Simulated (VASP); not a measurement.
# How the atoms sit in Ta₂N

Ta₂N (space group P3̄m1, No. 164); a = 3.113 Å and c = 4.832 Å. Cell and atoms were relaxed with PBE in VASP.

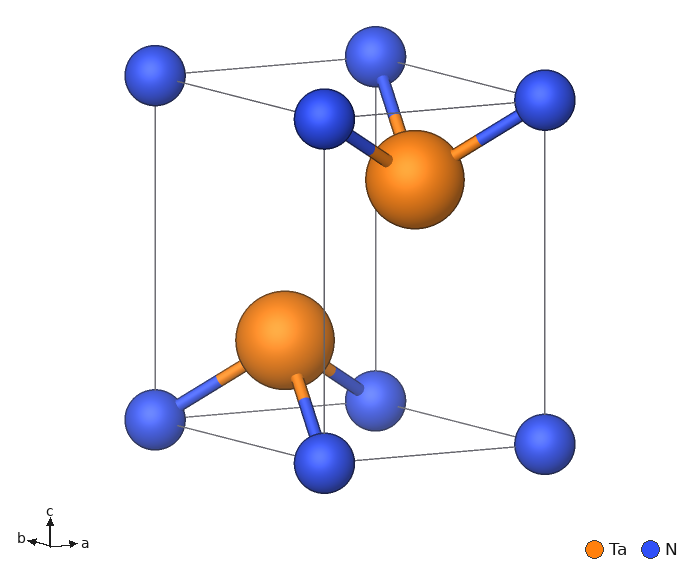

Thin lines mark the conventional cell.

Each Ta has three N neighbours, 2.18 Å away. Each N is bound to six Ta. The bonds drawn link the atoms into layers; none run from one layer to the next.

With 1 formula unit in a cell of 40.6 Å³ the density is 15.39 g/cm³. The structure is taken as given: this run doesn't tell whether it is the form that the compound takes at room conditions.

Cost of the run (VASP, cell relaxation, PBE, Ta2N, 3 atoms, k-mesh 7×7×4, cutoff 520 eV): 13 s of wall time on 4 MPI ranks of Intel Xeon 6975P-C (Granite Rapids), shared host.
